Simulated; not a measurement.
# ZnO (zincite): band edges against volume, part 3 of 4

Wanted: the band edges of ZnO (zincite) over a range of volumes.

DFT PBE, scalar-relativistic, plane waves, PAW.

So far, gap on the ground-state mesh (eV): step 2 (run at the given cell) 0.804; step 5 (effective masses, V/V0 1.06) 0.709; step 8 (effective masses, V/V0 1.03) 0.752; step 11 (curvature at the band edges, V/V0 0.97) 0.838.

## Step 12: Another volume, V/V0 0.94

The next volume of the series.

The cell differs from the one that the last finished run ended in (a 3.209 → 3.183 Å, b 3.209 → 3.183 Å, c 5.177 → 5.099 Å).

Contents of input.yaml:

```yaml
crystal:
  lattice:
    - [3.1829768255, 0.0, 0.0]
    - [-1.5914884127, 2.7565387905, 0.0]
    - [0.0, 0.0, 5.0994402224]
  atoms:
    - { symbol: Zn, position: [0.3333333333, 0.6666666667, 0.4989844644] }
    - { symbol: Zn, position: [0.6666666667, 0.3333333333, -0.0010155356] }
    - { symbol: O, position: [0.6666666667, 0.3333333333, 0.3800255356] }
    - { symbol: O, position: [0.3333333333, 0.6666666667, 0.8800255356] }
kpoints:
  mp_grid: { grid: [9, 9, 6] }
hamiltonian:
  xc: pbe
scf:
  occupations: { method: gaussian, width: 0.02 }
output:
  forces: true
  stress: true
  eigenvalues: true
relax:
  adjacent_minimum: "off"
  f_tol: 0.001
  max_steps: 60
  cell: { stress_tol: 0.02, fix: [volume] }
```

Run with:

```sh
> dft run input.yaml --threads 4 --pin off --max-ram 8192MiB --backend cpu --events-out ev --progress --plain --runs-dir out
```

Numbers of over 12 decimals in the logs are rounded to 6 here.

Log:

```text
[...]
Crystal: 4 atoms, lattice volume = 44.742 Å³
Basis set: ecut = 420 eV, 857 PW (Γ), exchange–correlation on 48×48×72 points (8 copies of the dense FFT grid, shifted against one another)
Bands: 22, of which v1, the nominal top of the filled ones, is band 18 counted from 1 (17 counted from 0)
Symmetry: 12 space group operations
[...]
k-points: 48 of 486 (time reversal used)
[...]
--- Relaxed structure (6 steps of the walk, 6 accepted, 2 SCFs on fresh bases) ---
[...]
cell:  # Å, volume = 44.7425 Å³
    - [3.175690, -2.8801319882730556e-11, 0]
    - [-1.587845, 2.750228, 0]
    - [0, 0, 5.122869]
  atoms:
    - { symbol: Zn, position: [0.333333, 0.666667, 0.499950] }
    - { symbol: Zn, position: [0.666667, 0.333333, -5.04934365211518e-5] }
    - { symbol: O, position: [0.666667, 0.333333, 0.379060] }
    - { symbol: O, position: [0.333333, 0.666667, 0.879060] }
[key lines of the parts left out:]
SCF converged after 7 iterations
Free energy (F): -7773.490610 eV
Fermi energy:    8.638677 eV
P = ⅓ Tr σ = 15.5192 GPa (155.192 kbar)
```

The job ended after 11 s (4 threads of Arm Neoverse V1, shared host; peak memory 0.4 GiB; 42 s of CPU time).

Relaxation path:

| step | energy less that of the first step (eV) | largest force component (eV/Å) | pressure (GPa) | volume (Å³) |
| --- | --- | --- | --- | --- |
| 1 | 0.0000 | 0.0054 | 15.51 | 44.74 |
| 2 | -0.0002 | 0.0040 | 15.51 | 44.74 |
| 3 | -0.0003 | 0.0120 | 15.52 | 44.74 |
| 4 | -0.0003 | 0.0061 | 15.52 | 44.74 |
| 5 | -0.0003 | 0.0001 | 15.52 | 44.74 |
| 6* | -0.0004 | 0.0004 | 15.52 | 44.74 |
| 7 | -0.0004 | 0.0000 | 15.52 | 44.74 |
| 8* | -0.0004 | 0.0000 | 15.52 | 44.74 |

Relaxation steps marked * repeat the geometry before them on a plane-wave basis chosen anew for their cell, so energy and pressure can jump there.

Forces are held to the 12 operations that the run works with; a distortion that breaks them can't arise in this run.

| conventional cell, symmetrised | before | after | change |
| --- | --- | --- | --- |
| a (Å) | 3.183 | 3.176 | -0.2 % |
| b (Å) | 3.183 | 3.176 | -0.2 % |
| c (Å) | 5.099 | 5.123 | +0.5 % |
| volume (Å³/atom) | 11.19 | 11.19 | -0.0 % |

The relaxed structure:

```cif
data_structure
_symmetry_space_group_name_H-M 'P 1'
_symmetry_Int_Tables_number 1
_cell_length_a 3.1757
_cell_length_b 3.1757
_cell_length_c 5.1229
_cell_angle_alpha 90.000
_cell_angle_beta 90.000
_cell_angle_gamma 120.000
_cell_volume 44.74
loop_
_atom_site_label
_atom_site_type_symbol
_atom_site_fract_x
_atom_site_fract_y
_atom_site_fract_z
_atom_site_occupancy
Zn1 Zn 0.33333 0.66667 0.49995 1
Zn2 Zn 0.66667 0.33333 0.99995 1
O3 O 0.66667 0.33333 0.37906 1
O4 O 0.33333 0.66667 0.87906 1
```

## Step 13: Band mesh and path, V/V0 0.94

Contents of input.yaml:

```yaml
crystal:
  lattice:
    - [3.1756900178, 0.0, 0.0]
    - [-1.5878450089, 2.7502282299, 0.0]
    - [0.0, 0.0, 5.1228690026]
  atoms:
    - { symbol: Zn, position: [0.3333333333, 0.6666666667, 0.4999495066] }
    - { symbol: Zn, position: [0.6666666667, 0.3333333333, -5.04934e-05] }
    - { symbol: O, position: [0.6666666667, 0.3333333333, 0.3790604934] }
    - { symbol: O, position: [0.3333333333, 0.6666666667, 0.8790604934] }
kpoints:
  mp_grid: { grid: [9, 9, 6] }
  band_path:
    path:
      - [[0.0, 0.0, 0.0], [0.5, 0.0, 0.0], [0.33333333, 0.33333333, 0.0], [0.0, 0.0, 0.0], [0.0, 0.0, 0.5], [0.5, 0.0, 0.5], [0.33333333, 0.33333333, 0.5], [0.0, 0.0, 0.5]]
      - [[0.5, 0.0, 0.5], [0.5, 0.0, 0.0]]
      - [[0.33333333, 0.33333333, 0.5], [0.33333333, 0.33333333, 0.0]]
    npoints: 8
hamiltonian:
  xc: pbe
scf:
  occupations: { method: gaussian, width: 0.01 }
  n_extra_bands: 10
output:
  eigenvalues: true
  boltztrap: { nscf_kmesh: [18, 18, 8] }
checkpoint:
  read: start.run
  write: ck
  compress: false
  write_wavefunctions: false
  write_every: 100000
```

Log:

```text
[...]
Crystal: 4 atoms, lattice volume = 44.742 Å³
Basis set: ecut = 420 eV, 857 PW (Γ)
Bands: 28, of which v1, the nominal top of the filled ones, is band 18 counted from 1 (17 counted from 0)
Symmetry: 12 space group operations
[...]
k-points: 48 of 486 (time reversal used)
[...]
--- Band table (eV; the first three rows and the last of 48) ---
  k-point 0: bands = [... 14 lower, 7.3321, 8.0865, 8.1975, 8.1975, 9.0795, 13.6711, 16.5944, 21.4467, ... 6 higher]
  k-point 1: bands = [... 14 lower, 7.3909, 7.5423, 8.1404, 8.1404, 9.7165, 13.4131, 16.8197, 21.4471, ... 6 higher]
  k-point 2: bands = [... 14 lower, 7.5513, 7.5513, 7.9842, 7.9842, 10.7437, 12.7346, 17.4644, 19.9551, ... 6 higher]
  k-point 47: bands = [... 14 lower, 5.3203, 5.3203, 6.8199, 6.8199, 16.2992, 16.2992, 16.4887, 16.4887, ... 6 higher]
[key lines of the parts left out:]
SCF converged after 2 iterations
Free energy (F): -7773.490641 eV
Fermi energy:    8.638543 eV
```

It took 6.5 s on 4 threads; peak memory 0.38 GiB; 25 s of CPU time.

## Step 14: Effective masses, V/V0 0.94

input.yaml, the sections that differ from step 13:

```yaml
kpoints:
  mp_grid: { grid: [9, 9, 6] }
output:
  eigenvalues: true
  eigenstates:
    kpoints:
      - [0.0, 0.0, 0.0]
      - [0.004043414, -0.002021707, 0.0]
      - [0.0, 0.003501699, 0.0]
      - [0.0, 0.0, 0.006522639]
      - [0.002859126, 0.001046513, 0.0]
      - [0.002859126, -0.003905638, 0.0]
      - [0.002859126, -0.001429563, 0.004612203]
      - [0.002859126, -0.001429563, -0.004612203]
      [... 98 more points cut here ...]
# crystal, hamiltonian, scf, checkpoint: as in step 13
```

Log:

```text
[...]
Crystal: 4 atoms, lattice volume = 44.742 Å³
Basis set: ecut = 420 eV, 857 PW (Γ)
Bands: 28, of which v1, the nominal top of the filled ones, is band 18 counted from 1 (17 counted from 0)
Symmetry: 12 space group operations
[...]
k-points: 48 of 486 (time reversal used)
[...]
--- Band table (eV; the first three rows and the last of 48) ---
  k-point 0: bands = [... 14 lower, 7.3321, 8.0865, 8.1975, 8.1975, 9.0795, 13.6711, 16.5944, 21.4467, ... 6 higher]
  k-point 1: bands = [... 14 lower, 7.3909, 7.5423, 8.1404, 8.1404, 9.7165, 13.4131, 16.8197, 21.4471, ... 6 higher]
  k-point 2: bands = [... 14 lower, 7.5513, 7.5513, 7.9842, 7.9842, 10.7437, 12.7346, 17.4644, 19.9551, ... 6 higher]
  k-point 47: bands = [... 14 lower, 5.3203, 5.3203, 6.8199, 6.8199, 16.2992, 16.2992, 16.4887, 16.4887, ... 6 higher]
[key lines of the parts left out:]
SCF converged after 2 iterations
Free energy (F): -7773.490641 eV
Fermi energy:    8.638543 eV
```

Wall time 4 s (4 threads); peak memory 0.38 GiB.

Principal masses from central differences at 0.008 and 0.03 1/Å; none where several bands meet, where no mass tensor could be fitted or where the gap at the point is too small for a parabola. Band extrema:

| band | point | k1 | k2 | k3 | valleys in the zone | degeneracy | E - E_VBM (eV) | direct gap there (eV) | m1 (m_e) | m2 (m_e) | m3 (m_e) | DOS mass of one valley (m_e) | conductivity mass (m_e) | non-parabolicity (1/eV) |
| --- | --- | --- | --- | --- | --- | --- | --- | --- | --- | --- | --- | --- | --- | --- |
| conduction | Γ | 0 | 0 | 0 | 1 | 1 | 0.8819 | 0.8819 | 0.162 | 0.162 | 0.164 | 0.163 | 0.163 | - |
| valence | Γ | 0 | 0 | 0 | 1 | 2 | 0 | 0.8819 | - | - | - | - | - | - |

At V/V0 = 0.94 the gap is 0.88 eV, from Γ to Γ, against 0.84 eV (Γ to Γ) at 0.97.

## Step 15: Another volume, V/V0 0.9

The next volume of the series.

The cell differs from the one that the last finished run ended in (a 3.176 → 3.137 Å, b 3.176 → 3.137 Å, c 5.123 → 5.026 Å).

Contents of input.yaml:

```yaml
crystal:
  lattice:
    - [3.1371722293, 0.0, 0.0]
    - [-1.5685861146, 2.7168708466, 0.0]
    - [0.0, 0.0, 5.0260567788]
  atoms:
    - { symbol: Zn, position: [0.3333333333, 0.6666666667, 0.4989844644] }
    - { symbol: Zn, position: [0.6666666667, 0.3333333333, -0.0010155356] }
    - { symbol: O, position: [0.6666666667, 0.3333333333, 0.3800255356] }
    - { symbol: O, position: [0.3333333333, 0.6666666667, 0.8800255356] }
kpoints:
  mp_grid: { grid: [9, 9, 6] }
hamiltonian:
  xc: pbe
scf:
  occupations: { method: gaussian, width: 0.02 }
output:
  forces: true
  stress: true
  eigenvalues: true
relax:
  adjacent_minimum: "off"
  f_tol: 0.001
  max_steps: 60
  cell: { stress_tol: 0.02, fix: [volume] }
```

Log:

```text
[...]
Crystal: 4 atoms, lattice volume = 42.839 Å³
Basis set: ecut = 420 eV, 833 PW (Γ), exchange–correlation on 48×48×72 points (8 copies of the dense FFT grid, shifted against one another)
Bands: 22, of which v1, the nominal top of the filled ones, is band 18 counted from 1 (17 counted from 0)
Symmetry: 12 space group operations
[...]
k-points: 48 of 486 (time reversal used)
[...]
--- Relaxed structure (6 steps of the walk, 6 accepted, 2 SCFs on fresh bases) ---
[...]
cell:  # Å, volume = 42.8385 Å³
    - [3.130144, -2.880282181084038e-11, 0]
    - [-1.565072, 2.710784, 0]
    - [0, 0, 5.048654]
  atoms:
    - { symbol: Zn, position: [0.333333, 0.666667, 0.499954] }
    - { symbol: Zn, position: [0.666667, 0.333333, -4.5977264874319164e-5] }
    - { symbol: O, position: [0.666667, 0.333333, 0.379056] }
    - { symbol: O, position: [0.333333, 0.666667, 0.879056] }
[key lines of the parts left out:]
SCF converged after 7 iterations
Free energy (F): -7773.253366 eV
Fermi energy:    9.391431 eV
P = ⅓ Tr σ = 24.7435 GPa (247.435 kbar)
```

Wall time 11 s (4 threads); peak memory 0.4 GiB; 41 s of CPU time.

## Step 16: Band mesh and path, V/V0 0.9

Contents of input.yaml:

```yaml
crystal:
  lattice:
    - [3.1301435808, 0.0, 0.0]
    - [-1.5650717904, 2.7107838585, 0.0]
    - [0.0, 0.0, 5.0486538564]
  atoms:
    - { symbol: Zn, position: [0.3333333333, 0.6666666667, 0.4999540227] }
    - { symbol: Zn, position: [0.6666666667, 0.3333333333, -4.59773e-05] }
    - { symbol: O, position: [0.6666666667, 0.3333333333, 0.3790559773] }
    - { symbol: O, position: [0.3333333333, 0.6666666667, 0.8790559773] }
kpoints:
  mp_grid: { grid: [9, 9, 6] }
  band_path:
    path:
      - [[0.0, 0.0, 0.0], [0.5, 0.0, 0.0], [0.33333333, 0.33333333, 0.0], [0.0, 0.0, 0.0], [0.0, 0.0, 0.5], [0.5, 0.0, 0.5], [0.33333333, 0.33333333, 0.5], [0.0, 0.0, 0.5]]
      - [[0.5, 0.0, 0.5], [0.5, 0.0, 0.0]]
      - [[0.33333333, 0.33333333, 0.5], [0.33333333, 0.33333333, 0.0]]
    npoints: 8
hamiltonian:
  xc: pbe
scf:
  occupations: { method: gaussian, width: 0.01 }
  n_extra_bands: 10
output:
  eigenvalues: true
  boltztrap: { nscf_kmesh: [18, 18, 8] }
checkpoint:
  read: start.run
  write: ck
  compress: false
  write_wavefunctions: false
  write_every: 100000
```

Log:

```text
[...]
Crystal: 4 atoms, lattice volume = 42.839 Å³
Basis set: ecut = 420 eV, 833 PW (Γ)
Bands: 28, of which v1, the nominal top of the filled ones, is band 18 counted from 1 (17 counted from 0)
Symmetry: 12 space group operations
[...]
k-points: 48 of 486 (time reversal used)
[...]
--- Band table (eV; the first three rows and the last of 48) ---
  k-point 0: bands = [... 14 lower, 7.9999, 8.7919, 8.9205, 8.9205, 9.8620, 14.5523, 17.4580, 22.3883, ... 6 higher]
  k-point 1: bands = [... 14 lower, 8.0620, 8.2575, 8.8599, 8.8599, 10.4952, 14.2831, 17.6891, 22.3856, ... 6 higher]
  k-point 2: bands = [... 14 lower, 8.2324, 8.2324, 8.6935, 8.6935, 11.5393, 13.5812, 18.3439, 20.8662, ... 6 higher]
  k-point 47: bands = [... 14 lower, 5.9050, 5.9050, 7.4514, 7.4514, 17.0787, 17.0787, 17.3897, 17.3897, ... 6 higher]
[key lines of the parts left out:]
SCF converged after 2 iterations
Free energy (F): -7773.253341 eV
Fermi energy:    9.391299 eV
```

Elapsed: 6.4 s, on 4 threads; peak memory 0.38 GiB.

The electronic bands at the labelled points (eV, zero at the Fermi level of the run; v1 is the highest filled band, c1 the lowest empty one):

| point | v4 | v3 | v2 | v1 | c1 | c2 |
| --- | --- | --- | --- | --- | --- | --- |
| Γ | -1.39 | -0.60 | -0.47 | -0.47 | 0.47 | 5.16 |
| M | -3.61 | -3.09 | -1.94 | -1.45 | 5.77 | 6.53 |
| K | -4.15 | -2.64 | -2.64 | -2.46 | 7.17 | 7.87 |
| Γ | -1.39 | -0.60 | -0.47 | -0.47 | 0.47 | 5.16 |
| A | -0.93 | -0.93 | -0.93 | -0.93 | 3.23 | 3.23 |
| L | -2.21 | -2.21 | -2.05 | -2.05 | 5.41 | 5.41 |
| H | -3.49 | -3.49 | -1.94 | -1.94 | 7.69 | 7.69 |
| A | -0.93 | -0.93 | -0.93 | -0.93 | 3.23 | 3.23 |
| jump to L | -2.21 | -2.21 | -2.05 | -2.05 | 5.41 | 5.41 |
| M | -3.61 | -3.09 | -1.94 | -1.45 | 5.77 | 6.53 |
| jump to H | -3.49 | -3.49 | -1.94 | -1.94 | 7.69 | 7.69 |
| K | -4.15 | -2.64 | -2.64 | -2.46 | 7.17 | 7.87 |

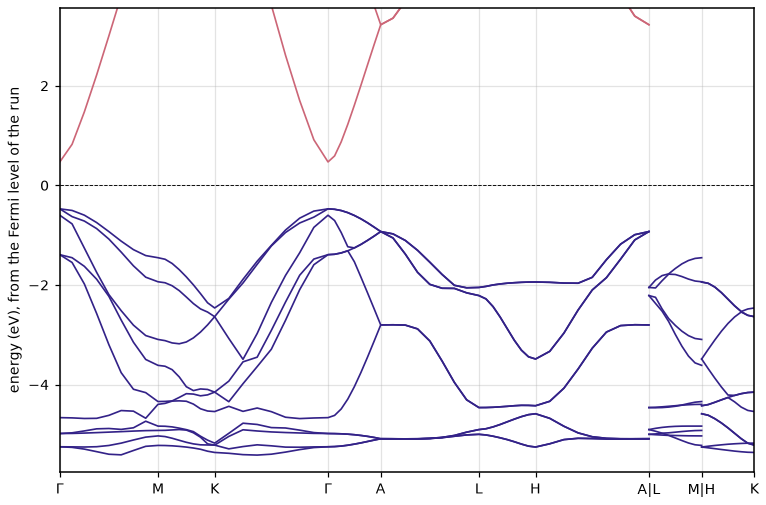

Electronic bands along the path; lines of filled and empty bands in two colours.

The path shows a direct gap of 0.94 eV (valence top at Γ, conduction bottom at Γ).

## Step 17: Curvature at the band edges, V/V0 0.9

input.yaml, the sections that differ from step 16:

```yaml
kpoints:
  mp_grid: { grid: [9, 9, 6] }
output:
  eigenvalues: true
  eigenstates:
    kpoints:
      - [0.0, 0.0, 0.0]
      - [0.003985423, -0.001992711, 0.0]
      - [0.0, 0.003451477, 0.0]
      - [0.0, 0.0, 0.006428146]
      - [0.002818119, 0.001031503, 0.0]
      - [0.002818119, -0.003849623, 0.0]
      - [0.002818119, -0.00140906, 0.004545385]
      - [0.002818119, -0.00140906, -0.004545385]
      [... 98 more points cut here ...]
# crystal, hamiltonian, scf, checkpoint: as in step 16
```

Log:

```text
[...]
Crystal: 4 atoms, lattice volume = 42.839 Å³
Basis set: ecut = 420 eV, 833 PW (Γ)
Bands: 28, of which v1, the nominal top of the filled ones, is band 18 counted from 1 (17 counted from 0)
Symmetry: 12 space group operations
[...]
k-points: 48 of 486 (time reversal used)
[...]
--- Band table (eV; the first three rows and the last of 48) ---
  k-point 0: bands = [... 14 lower, 7.9999, 8.7919, 8.9205, 8.9205, 9.8620, 14.5523, 17.4580, 22.3883, ... 6 higher]
  k-point 1: bands = [... 14 lower, 8.0620, 8.2575, 8.8599, 8.8599, 10.4952, 14.2831, 17.6891, 22.3856, ... 6 higher]
  k-point 2: bands = [... 14 lower, 8.2324, 8.2324, 8.6935, 8.6935, 11.5393, 13.5812, 18.3439, 20.8662, ... 6 higher]
  k-point 47: bands = [... 14 lower, 5.9050, 5.9050, 7.4514, 7.4514, 17.0787, 17.0787, 17.3897, 17.3897, ... 6 higher]
[key lines of the parts left out:]
SCF converged after 2 iterations
Free energy (F): -7773.253341 eV
Fermi energy:    9.391299 eV
```

Wall time 3.8 s (4 threads); peak memory 0.38 GiB; 14 s of CPU time.

Principal masses from central differences at 0.008 and 0.03 1/Å; none where several bands meet, where no mass tensor could be fitted or where the gap at the point is too small for a parabola. Band extrema:

| band | point | k1 | k2 | k3 | valleys in the zone | degeneracy | E - E_VBM (eV) | direct gap there (eV) | m1 (m_e) | m2 (m_e) | m3 (m_e) | DOS mass of one valley (m_e) | conductivity mass (m_e) | non-parabolicity (1/eV) |
| --- | --- | --- | --- | --- | --- | --- | --- | --- | --- | --- | --- | --- | --- | --- |
| conduction | Γ | 0 | 0 | 0 | 1 | 1 | 0.9415 | 0.9415 | 0.171 | 0.171 | 0.173 | 0.171 | 0.171 | - |
| valence | Γ | 0 | 0 | 0 | 1 | 2 | 0 | 0.9415 | - | - | - | - | - | - |

At V/V0 = 0.9 the gap is 0.94 eV, from Γ to Γ, against 0.88 eV (Γ to Γ) at 0.94.

## Step 18: Another volume, V/V0 0.85

The next volume of the series.

The cell differs from the one that the last finished run ended in (a 3.130 → 3.078 Å, b 3.130 → 3.078 Å, c 5.049 → 4.931 Å).

Contents of input.yaml:

```yaml
crystal:
  lattice:
    - [3.0779661121, 0.0, 0.0]
    - [-1.538983056, 2.6655968451, 0.0]
    - [0.0, 0.0, 4.9312027877]
  atoms:
    - { symbol: Zn, position: [0.3333333333, 0.6666666667, 0.4989844644] }
    - { symbol: Zn, position: [0.6666666667, 0.3333333333, -0.0010155356] }
    - { symbol: O, position: [0.6666666667, 0.3333333333, 0.3800255356] }
    - { symbol: O, position: [0.3333333333, 0.6666666667, 0.8800255356] }
kpoints:
  mp_grid: { grid: [9, 9, 6] }
hamiltonian:
  xc: pbe
scf:
  occupations: { method: gaussian, width: 0.02 }
output:
  forces: true
  stress: true
  eigenvalues: true
relax:
  adjacent_minimum: "off"
  f_tol: 0.001
  max_steps: 60
  cell: { stress_tol: 0.02, fix: [volume] }
```

Log:

```text
[...]
Crystal: 4 atoms, lattice volume = 40.459 Å³
Basis set: ecut = 420 eV, 785 PW (Γ), exchange–correlation on 48×48×72 points (8 copies of the dense FFT grid, shifted against one another)
Bands: 22, of which v1, the nominal top of the filled ones, is band 18 counted from 1 (17 counted from 0)
Symmetry: 12 space group operations
[...]
k-points: 48 of 486 (time reversal used)
[...]
--- Relaxed structure (6 steps of the walk, 6 accepted, 2 SCFs on fresh bases) ---
[...]
cell:  # Å, volume = 40.4586 Å³
    - [3.070473, -2.8797225853462465e-11, 0]
    - [-1.535237, 2.659108, 0]
    - [0, 0, 4.955299]
  atoms:
    - { symbol: Zn, position: [0.333333, 0.666667, 0.500086] }
    - { symbol: Zn, position: [0.666667, 0.333333, 8.556914537531672e-5] }
    - { symbol: O, position: [0.666667, 0.333333, 0.378924] }
    - { symbol: O, position: [0.333333, 0.666667, 0.878924] }
[key lines of the parts left out:]
SCF converged after 7 iterations
Free energy (F): -7772.781229 eV
Fermi energy:    10.434838 eV
P = ⅓ Tr σ = 39.5108 GPa (395.108 kbar)
```

Run time: 11 s. Hardware: 4 threads; peak memory 0.4 GiB.

(Continued in part 4 of 4.)

[Launcher and loader lines and one remark on files are left out of these logs.]

[Logs are printed without paths, hosts, clocks, repeated set-up lines and the standing remarks that a program may print on its own settings, such as how far it seeks lower states.]

[Hosts, paths, dates, database ids (printed as entryN), source tags and the programs' standing remarks are cut or masked in the printed files.]
